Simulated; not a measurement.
# LiH: 6 runs along one coordinate

System: LiH (2 atoms in the cell).
Method: DFT, PBEsol, all-electron LAPW, scalar-relativistic; levels at fixed fractional wave vectors of a strained or displaced cell, no spin polarisation.

The 6 runs differ only in the geometry, by a strain of the cell at fixed fractional positions. Against run 4, the strain is εxx = η, εyy = η and εzz = −0.23 η. The structure derives from an entry of the Crystallography Open Database.

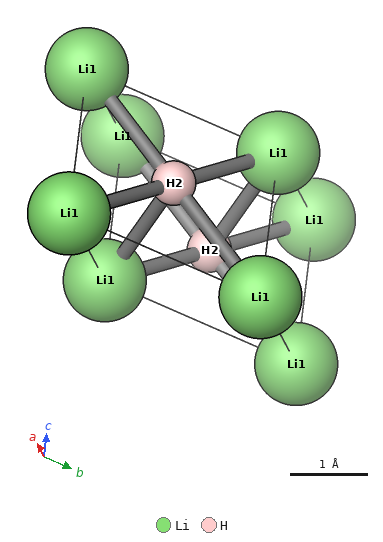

Figure 1. The structure of run 4 (ball-and-stick view of the reduced cell, seen at an oblique angle; atoms are numbered from 1 in the order of the input).

## Input of run 4
```yaml
crystal:
  lattice:
    - [2.00032435317, 2.00032435317, 0.0]
    - [-2.00032435317, 2.00032435317, 0.0]
    - [0.0, 2.00032435317, 1.98750054322]
  atoms:
    - { symbol: Li, position: [0.0, 0.0, 0.0] }
    - { symbol: H, position: [0.5, 0.5, 0.0] }
kpoints:
  mp_grid: { grid: [10, 10, 10] }
scf:
  occupations: { method: fixed }
  convergence: { dr2_threshold: 1.0e-10 }
hamiltonian:
  xc: pbesol
  pseudopotentials: { kind: all_electron, lapw: { basis_error: 0.0005 } }
output:
  forces: true
  stress: true
  eigenstates:
    kpoints:
      - [0.0, 0.0, 0.0]
      - [-0.5, 0.5, 0.0]
      - [-0.5, -0.5, -0.5]
      - [0.0, 0.0, -0.5]
      - [0.0, -0.5, -0.5]
      - [0.0, 0.5, 0.0]
      - [-0.5, 0.0, 0.0]
      - [-0.5, 0.0, -0.5]
  eigenvalues: true
```

Command:
```bash
dft run input.yaml --threads 1 --pin off --max-ram 3072MiB --backend cpu --events-out ev --progress --plain --runs-dir out
```

Run 5 differs from it as follows:
```diff
-    - [2.00032435317, 2.00032435317, 0.0]
-    - [-2.00032435317, 2.00032435317, 0.0]
-    - [0.0, 2.00032435317, 1.98750054322]
+    - [2.01027621562, 2.01027621562, 0.0]
+    - [-2.01027621562, 2.01027621562, 0.0]
+    - [0.0, 2.01027621562, 1.98508403511]
```

## Results, with one run withheld

```csv
run,strain parameter η (%),"free energy per atom, from the lowest run given (meV)",pressure (GPa),gap on the mesh (eV)
1,−2.4868,1.84,1.40,2.41
2,−1.4930,0.35,0.64,2.57
3,−0.9957,0.00,0.29,2.65
4,0.0000,0.05,−0.36,2.68
5,0.4983,?,?,?
6,1.4958,1.82,−1.22,2.52
```

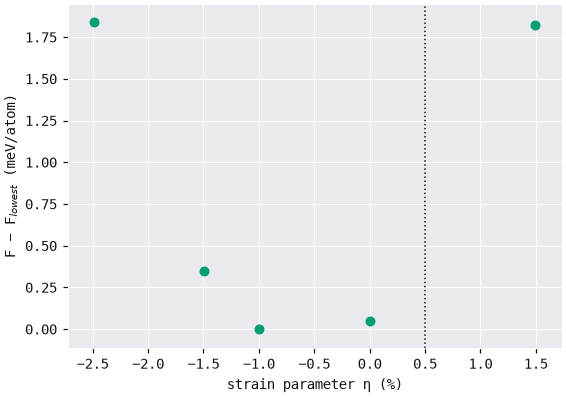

Figure 2. Free energy per atom of the runs given; the dotted line marks run 5.

Fit the runs given and predict run 5.

A cubic polynomial in the coordinate, fitted to the 5 runs given, misses them by under 0.01 meV per atom. With x = η + 0.6959, it reads F = −0.086049 − 0.14197 x + 0.49445 x² − 0.014991 x³ (meV per atom). At run 5 it gives 0.42 meV per atom, and the run itself gives 0.42. The fit has its minimum at η = −0.5514 %. The gap on the mesh lies between 2.41 eV (run 1) and 2.68 eV (run 4); run 5 has 2.62 eV. These are gaps of this functional on this mesh, which can miss the band edges; they aren't the measured gap.

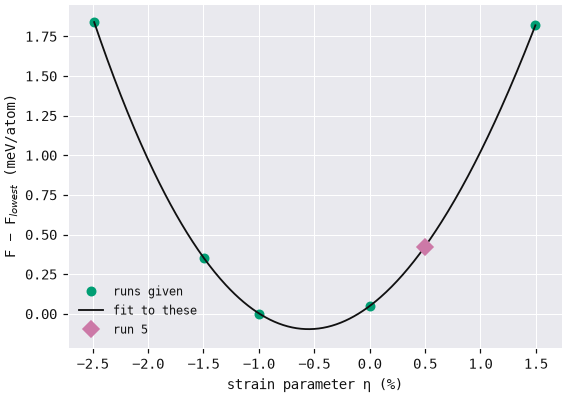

Figure 3. The fit and the withheld run.

## Output, shortened to warnings, some set-up lines, iterations and results (run 5)
```
Basis set: ecut = 203.85584194116993 eV, 113 PW (Γ), exchange–correlation at level 2
Symmetry: 16 space group operations
k-points: 102 of 1000
Initial density: superposition of atomic densities (chi_scale 0.1, normalization cell, long waves kept (reshape's long-wave potential 0.00 eV rms))
[...]
SCF iter   1: F=—  HF=-219.734404 eV  |F-HF|=—  |Δ(HF+E_count)|=         —  Δρ=4.56e-2  dr2=3.37e-1  ethr=8.43e-3  ⟨swp⟩=2.0  Hψ=4890  notcnv=0
SCF iter   2: F=—  HF=-219.526220 eV  |F-HF|=—  |Δ(HF+E_count)|=   2.08e-1  Δρ=1.54e-2  dr2=3.88e-2  ethr=8.43e-3  ⟨swp⟩=2.0  Hψ=1836  notcnv=0
SCF iter   3: F=—  HF=-219.505791 eV  |F-HF|=—  |Δ(HF+E_count)|=   2.04e-2  Δρ=7.96e-4  dr2=8.15e-5  ethr=2.04e-6  ⟨swp⟩=3.0  Hψ=3706  notcnv=0  defer=1
SCF iter   4: F=—  HF=-219.505980 eV  |F-HF|=—  |Δ(HF+E_count)|=         —  Δρ=9.53e-5  dr2=1.49e-6  ethr=2.04e-6  ⟨swp⟩=3.0  Hψ=2243  notcnv=0
SCF iter   5: F=—  HF=-219.505980 eV  |F-HF|=—  |Δ(HF+E_count)|=   6.19e-7  Δρ=2.27e-6  dr2=6.98e-10  ethr=3.74e-8  ⟨swp⟩=2.0  Hψ=1838  notcnv=0
SCF iter   6: F=-219.505980 eV  HF=-219.505980 eV  |F-HF|=1.14e-10  |Δ(HF+E_count)|=   1.13e-8  Δρ=1.08e-7  dr2=1.33e-12  ethr=1.75e-11  ⟨swp⟩=3.9  Hψ=2613  notcnv=0
SCF 1 converged in 6 iterations: F = -219.505980 eV  dr2 = 1.33e-12
NSCF: frozen V_eff on 8 k-points
SCF converged after 6 iterations
Free energy (F): -219.505980 eV
Harris-Foulkes:  -219.505980 eV  (|F-HF|=1.14e-10)
Internal energy: -219.505980 eV  (E = F + TS)
E sigma→0 (E₀):  -219.505980 eV
Fermi energy:    0.736223 eV
--- Per-component energies (eV) ---
  E_band       = -89.516788
  E_kinetic    = 216.695100
  E_xc         = -59.146334
  E_electrostatic = -377.054745  (all electrons and nuclei)
  E_smearing   = -0.000000  (= −TS)
  E_closure    = 0.000000  (closes the sum)
  E_atoms      = -213.275044  (free atoms, spherical and without spin; not in F)
  Σ components = -219.505980   (vs F -219.505980, Δ=0.00e0)
  Basis errors (estimates in eV, not in F): energy 1.6e-4 per atom: plane waves 1.4e-4 (8.0e-5 summed), levels above the bands 0.0e0, relativity 4.5e-10, radial functions 1.6e-5, core shells 0.0e0; eigenvalues (radial functions only) 4.2e-4; not estimated: angular momenta, meshes, grids; target …
--- Forces (eV/Å), atoms counted from 1 ---
  atom   1  Li     0.00000000     0.00000000     0.00000000
  atom   2  H      0.00000000    -0.00000000    -0.00000000
  max |Σ_I F_I| component: 4.44e-31 eV/Å
--- Stress (GPa, compression-positive) ---
       -0.982655       0.000000      -0.000000
        0.000000      -0.982655       0.000000
       -0.000000       0.000000      -0.026807
  P = ⅓ Tr σ = -0.6640 GPa (-6.640 kbar)
```

Run times: 6 timed runs behind this (inputs of 2 atoms) took 1.6 to 2.1 s of wall time each (median 1.8 s), on one thread of Intel Xeon 6975P-C (Granite Rapids). The hosts were shared with other jobs. The program was a development build.
